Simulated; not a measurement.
Run report: GeSi7, field-gradient calculation

GeSi7 (P-43m, 8 atoms in the cell), computed with DFT LDA, scalar-relativistic, plane waves, PAW, no spin polarisation.

The structure derives from a Materials Project entry. It belongs to a series of runs on one base structure; here: field gradients and polarisation. Figures and captions count atoms from 1; the log counts them from 0 in places.

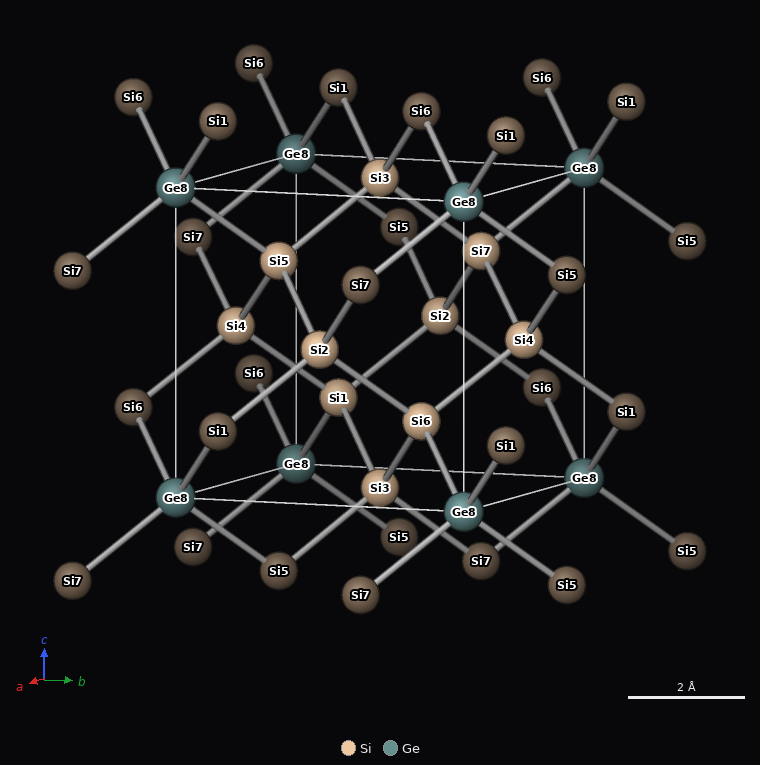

*The structure as given in the input (ball-and-stick view of the cell of the calculation, seen slightly off an axis; neighbours outside the cell are drawn fainter; atoms are numbered from 1 in the order of the input). An atom can appear more than once, as a periodic image.*

Near neighbours in the periodic cell (some may lie outside the picture): Si has 1 Ge at 2.37 Å and 3 Si at 2.34 Å; Si has 4 Si at 2.34 Å; Ge has 4 Si at 2.37 Å.

**Summary**

```csv
quantity,value
outcome,converged
space group (tolerance 0.01 Å),P-43m (215)
electrons treated,42
free energy,−8476.2309 eV
Fermi energy,6.557 eV
gap on the k-point mesh,0.26 eV
pressure,0.00 GPa
field gradient V_zz (10²¹ V/m²),"Si 0.71, Si −0.0483, Si −0.0483, Si −0.0483, Si 0.71, Si 0.71, Si 0.71, Ge 0.0000"
largest force (length of the vector),under 0.001 eV/Å
hardware,"4 threads of Oxide Virtual Turin-like (Zen 5), 32 GiB of memory available, shared host"
wall time,14 s (CPU time 47 s)
peak memory,1 GiB
```

**The input**
```yaml
crystal:
  lattice:
    - [5.4249226322, 0.0, 0.0]
    - [0.0, 5.4249226322, 0.0]
    - [0.0, 0.0, 5.4249226322]
  atoms:
    - { symbol: Si, position: [0.2524110154, 0.2524110154, 0.2524110154] }
    - { symbol: Si, position: [0.0, 0.5, 0.5] }
    - { symbol: Si, position: [0.5, 0.5, 0.0] }
    - { symbol: Si, position: [0.5, 0.0, 0.5] }
    - { symbol: Si, position: [0.7475889846, 0.2524110154, 0.7475889846] }
    - { symbol: Si, position: [0.7475889846, 0.7475889846, 0.2524110154] }
    - { symbol: Si, position: [0.2524110154, 0.7475889846, 0.7475889846] }
    - { symbol: Ge, position: [0.0, 0.0, 0.0] }
basis:
  ecutwfc: 420
kpoints:
  mp_grid: { grid: [8, 8, 8] }
hamiltonian:
  xc: lda
scf:
  occupations: { method: fixed }
output:
  forces: true
  stress: true
  eigenvalues: true
  efg: {}
  polarization: {}
checkpoint:
  read: start.run
  write: ck
  compress: false
  write_wavefunctions: false
  write_every: 100000
```

Launched with:
```bash
dft run input.yaml --threads 4 --pin off --max-ram 12288MiB --backend cpu --events-out ev --progress --plain --runs-dir out
```

**Log**
```
Engine: dft, x86_64-unknown-linux-gnu
Pseudopotentials: kind: paw
Pseudopotential: Si, paw, valence charge 4, recommended cutoff 420 eV (normal), Si.paw
Pseudopotential: Ge, paw, valence charge 14, recommended cutoff 420 eV (normal), Ge.paw
Functional definition: SPW92
  exchange = slater_x
  correlation = pw_c
Crystal: 8 atoms, lattice volume = 159.654 Å³
Basis set: ecut = 420 eV, 3119 PW (Γ)
Bands: 29, of which v1, the nominal top of the filled ones, is band 21 counted from 1 (20 counted from 0)
Symmetry: 24 space group operations
Space group: P-43m (ITA 215), of the structure as read, at distance tolerance 5.4e-5 Å
k-points: 35 of 512 (time reversal used)
Non-local potential: Si, projectors of the file, l = 0: 2, l = 1: 2, l = 2: 2
Non-local potential: Ge, projectors of the file, l = 0: 2, l = 1: 2, l = 2: 3, l = 3: 1
PAW form: soft (Blöchl's): semilocal exchange-correlation on the pseudo side does not see the compensation charge
PAW frozen core: Si, regenerated for the run's functional, and the local potential with it (the file was generated under x = pbe(κ = 0.804, μ = 0.2195149727645171), c = pbe(β = 0.06672455060314922))
PAW frozen core: Ge, regenerated for the run's functional, and the local potential with it (the file was generated under x = pbe(κ = 0.804, μ = 0.2195149727645171), c = pbe(β = 0.06672455060314922))
PAW one-centre angular grid: Si, 110 points (default); XC on 64 Gauss nodes
PAW one-centre angular grid: Ge, 590 points (default); XC on 64 Gauss nodes
Initial density: read from a saved state, or passed on in memory by an earlier SCF of this step, an earlier step, the calling program or the single point that the run made first
Initial wavefunctions: pseudopotential atomic-orbital guess
Functional: x = slater, c = lda
iter 1 solved again at ethr=1.47e-7 eV; its pass at ethr=3.10e-3 eV (dr2=6.17e-5 eV) is discarded
SCF iter   1: F=—  HF=-8476.230944 eV  |F-HF|=—  |Δ(HF+E_count)|=         —  Δρ=2.95e-7  dr2=1.09e-10  ethr=1.47e-7  ⟨swp⟩=3.4  Hψ=6728  notcnv=0  defer=201
eigensolver tolerance schedule: the retry pair's looser diagonalisation over-reported the residual by 566632.32 of it (diagonalisation noise at an unbounded share of the residual, at the tolerance the schedule requests for it); recorded, not acted on — ethr = c·dr2/N_el stays at c = 1.0e-1
preconditioner: auto → Resta (q_TF=auto, 2.184 Å⁻¹)  ε∞=5.4  [insulator: Δε(μ)=0.258 eV  Ē_g=7.961 eV  n_scr=26 (ndim 8)  ℏωp=16.6 eV  f_vac=0.000  ε∞_Penn≈5.4]
SCF iter   2: F=-8476.230944 eV  HF=-8476.230944 eV  |F-HF|=2.00e-11  |Δ(HF+E_count)|=   5.22e-8  Δρ=1.50e-7  dr2=2.89e-11  ethr=1.00e-12  ⟨swp⟩=11.4  Hψ=5753  notcnv=0
SCF 1 converged in 2 iterations: F = -8476.230944 eV  dr2 = 2.89e-11
  greatest PAW one-centre occupation: 0.998 electrons in one spin orbital (limit 2), on the Ge atom at site 7 (counted from 0), in its partial waves of l = 2
NSCF: frozen V_eff on 38 k-points
SCF converged after 2 iterations
Free energy (F): -8476.230944 eV
Harris-Foulkes:  -8476.230944 eV  (|F-HF|=2.00e-11)
Internal energy: -8476.230944 eV  (E = F + TS)
E sigma→0 (E₀):  -8476.230944 eV
Fermi energy:    6.557154 eV
--- Per-component energies (eV) ---
  E_band       = -133.564565
  E_kinetic    = 397.575830
  E_local      = -3217.013787  (includes V_loc(G=0)·N_el)
  E_nonlocal   = 612.081421
  E_hartree    = 1404.473603
  E_xc         = -460.060068
  E_vxc        = -396.606836  (∫ρ·V_xc dr)
  E_paw        = -5345.111585  (= ΣΔE_a)
  E_vpaw       = -338.548845  (= ΣTr[D̂ρ^β])
  E_aug_tail   = 0.000379  (compensation charges beyond the density's cutoff)
  E_ewald      = -1870.675379
  E_core_change = 2.498641  (= ΣΔE_core)
  E_smearing   = -0.000000  (= −TS)
  E_closure    = 0.000000  (closes the sum)
  Σ components = -8476.230944   (vs F -8476.230944, Δ=0.00e0)
--- Forces (eV/Å), atoms counted from 1 ---
  atom   1  Si    -0.00002254    -0.00002254    -0.00002254
  atom   2  Si    -0.00000000     0.00000000     0.00000000
  atom   3  Si    -0.00000000     0.00000000     0.00000000
  atom   4  Si    -0.00000000     0.00000000    -0.00000000
  atom   5  Si     0.00002254    -0.00002254     0.00002254
  atom   6  Si     0.00002254     0.00002254    -0.00002254
  atom   7  Si    -0.00002254     0.00002254     0.00002254
  atom   8  Ge    -0.00000000    -0.00000000     0.00000000
  max |Σ_I F_I| component: 1.85e-16 eV/Å
--- Stress (GPa, compression-positive) ---
        0.002796       0.000000       0.000000
        0.000000       0.002796      -0.000000
        0.000000      -0.000000       0.002796
  P = ⅓ Tr σ = 0.0028 GPa (0.028 kbar)
--- PAW observables at the nuclei: V_zz in 10²¹ V/m², potentials from the cell's mean, atoms counted from 1 ---
  atom   1  Si V_zz =    +0.712992   η = 0.0000   by run symmetry: allowed
            electrostatic potential = -1359.207152 V   contact ρ = none
  atom   2  Si V_zz =    -0.048277   η = 0.0000   by run symmetry: allowed
            electrostatic potential = -1359.289844 V   contact ρ = none
  atom   3  Si V_zz =    -0.048277   η = 0.0000   by run symmetry: allowed
            electrostatic potential = -1359.289844 V   contact ρ = none
  atom   4  Si V_zz =    -0.048277   η = 0.0000   by run symmetry: allowed
            electrostatic potential = -1359.289844 V   contact ρ = none
  atom   5  Si V_zz =    +0.712992   η = 0.0000   by run symmetry: allowed
            electrostatic potential = -1359.207152 V   contact ρ = none
  atom   6  Si V_zz =    +0.712992   η = 0.0000   by run symmetry: allowed
            electrostatic potential = -1359.207152 V   contact ρ = none
  atom   7  Si V_zz =    +0.712992   η = 0.0000   by run symmetry: allowed
            electrostatic potential = -1359.207152 V   contact ρ = none
  atom   8  Ge V_zz =    -0.000000   η = 0.0000   by run symmetry: forbidden
            electrostatic potential = -4320.160648 V   contact ρ = none
--- Band table (eV; the first three rows and the last of 35) ---
  k-point 0: bands = ["-17.7249", "-17.7249", "-17.7249", "-17.6977", "-17.6977", "-5.6590", "-1.9802", "-1.3644", "-1.3644", "-1.3460", "-1.3460", "-1.3460", "3.6125", "3.6125", "3.6125", "3.6504", "3.6504", "3.6504", "6.5572", "6.5572", "6.5572", "6.8152", "7.2057", "7.2057", "7.2057", "7.2642", "7.2642", "9.1078", "9.1078"]
  k-point 1: bands = ["-17.7250", "-17.7250", "-17.7249", "-17.6976", "-17.6976", "-5.5906", "-2.4637", "-1.7150", "-1.3431", "-1.3222", "-1.3222", "-0.4092", "3.4330", "3.4353", "3.4353", "3.4435", "3.6958", "3.6958", "6.0952", "6.2925", "6.2925", "6.9508", "7.3243", "7.5629", "7.5629", "7.5803", "7.6170", "8.9337", "9.4670"]
  k-point 2: bands = ["-17.7250", "-17.7250", "-17.7249", "-17.6976", "-17.6976", "-5.3868", "-3.2532", "-1.6924", "-1.2893", "-1.2622", "-1.2622", "0.6524", "3.0394", "3.0440", "3.0440", "3.0677", "3.8833", "3.8833", "5.1366", "5.7344", "5.7344", "7.0368", "7.9377", "8.3528", "8.4747", "8.4747", "8.5084", "8.5458", "10.2794"]
  k-point 34: bands = ["-17.7251", "-17.7251", "-17.7251", "-17.6974", "-17.6974", "-3.6839", "-3.1713", "-3.1713", "-3.1713", "-0.7938", "-0.5107", "-0.5107", "-0.5107", "5.2280", "5.2280", "5.2752", "5.2752", "5.2752", "5.4397", "5.4397", "5.4397", "7.5320", "8.0031", "8.0031", "8.0031", "9.7549", "9.7549", "9.7549", "9.9210"]
--- Formal polarisation (Berry phase): one branch of a lattice of values; only differences between neighbouring runs are physical ---
  axis  mesh            electronic          ionic      p = total  spread (rad)  least overlap  resolved gap  δp at fixed H ≤   (phases in cycles; p mod 2; gap in eV; gap and δp judge the states as solved, not the mesh's step, its correction or the SCF's stop)
  b1    8×8×8           0.00000000    12.00000000    12.00000000      0.004526         0.9164        0.2580           1.7e-5
  b2    8×8×8           0.00000000    12.00000000    12.00000000      0.004526         0.9164        0.2580           1.7e-5
  b3    8×8×8           0.00000000    12.00000000    12.00000000      0.004526         0.9164        0.2580           1.7e-5
  quantum along a1:   0.06795836 e/Å² =   108.881299 µC/cm²
  quantum along a2:   0.06795836 e/Å² =   108.881299 µC/cm²
  quantum along a3:   0.06795836 e/Å² =   108.881299 µC/cm²
  P = (  0.40775017,   0.40775017,   0.40775017) e/Å² = (  653.287791,   653.287791,   653.287791) µC/cm²  (mod the quanta)
```

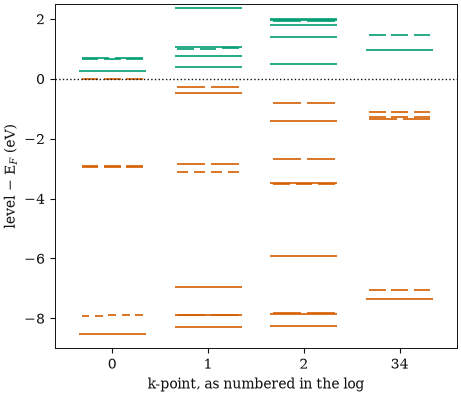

*Kohn–Sham levels near the Fermi level (dotted) at the few k-points that the log prints; levels within 0.02 eV of each other stand side by side.*

Among these points the highest filled and lowest empty levels are 0.26 eV apart, which is the gap on the mesh.
